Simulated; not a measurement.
The coordinates of a crystal:

```
Al In Sb
1.0
     4.29992    0.00000    0.00000
    -2.14996    3.72384    0.00000
     0.00000    0.00000   20.19580
Al In Sb
3 3 6
Direct
  0.66667 0.33333 0.33287
  0.33333 0.66667 0.66620
  0.00000 0.00000 0.99954
  0.33333 0.66667 0.16735
  0.00000 0.00000 0.50068
  0.66667 0.33333 0.83402
  0.00000 0.00000 0.12068
  0.33333 0.66667 0.29577
  0.66667 0.33333 0.45401
  0.00000 0.00000 0.62910
  0.33333 0.66667 0.78734
  0.66667 0.33333 0.96244
```

### Characterise the structure given above.

The stoichiometry is AlInSb2. It is rhombohedral (trigonal R), space group R3m (No. 160). The cell comprises 3 formula units: 3 Al, 3 In, 6 Sb. Al is linked to four Sb in a tetrahedral arrangement at 2.45 to 2.59 Å. Each In atom has four Sb in a tetrahedral arrangement at 2.59 to 2.66 Å around it. Sb takes two kinds of site: 3a with three In and one Al in a distorted tetrahedral arrangement (2.66 Å to In, 2.45 Å to Al); 3a with three Al and one In in a tetrahedral arrangement (2.59 Å to Al, 2.59 Å to In). The bonds build a three-dimensional framework.

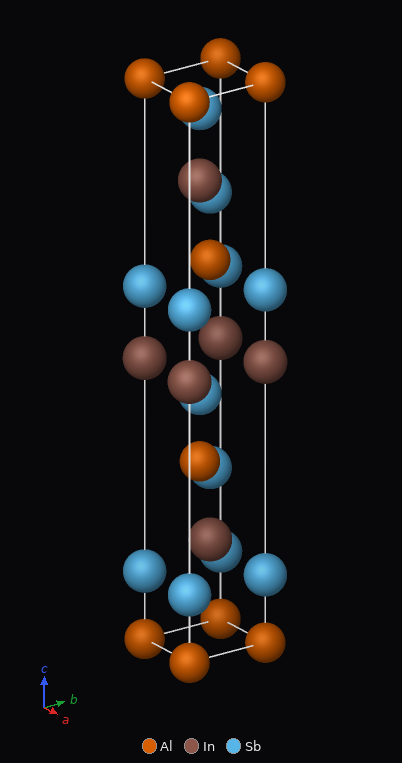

Shown here is a spheres-only view of the crystal, taken slightly off an axis. The conventional unit cell is outlined; an atom on or near a face, edge or corner is repeated at each equivalent position. Colours: aluminium orange, indium brown, antimony blue.

Provenance: a structure listed in the Materials Project. The cell was then strained or its atoms displaced on purpose. It was the input of a calculation with the program.

At this level of theory the run's own cell isn't at rest (compressed, at 12 GPa and forces up to 1.0 eV/Å), so its distances can differ from those at equilibrium, the more so the softer the solid.

Run time: the PBEsol single point behind this (4 atoms in its input) took 12 s on 2 threads of Intel Xeon 6975P-C (Granite Rapids), with a peak memory of 0.75 GiB. Command: `dft run input.yaml --threads 2 --pin off --max-ram 5120MiB --backend cpu --events-out ev --progress --plain --runs-dir out`. The host was shared, so the time is rough. The program was a development build.
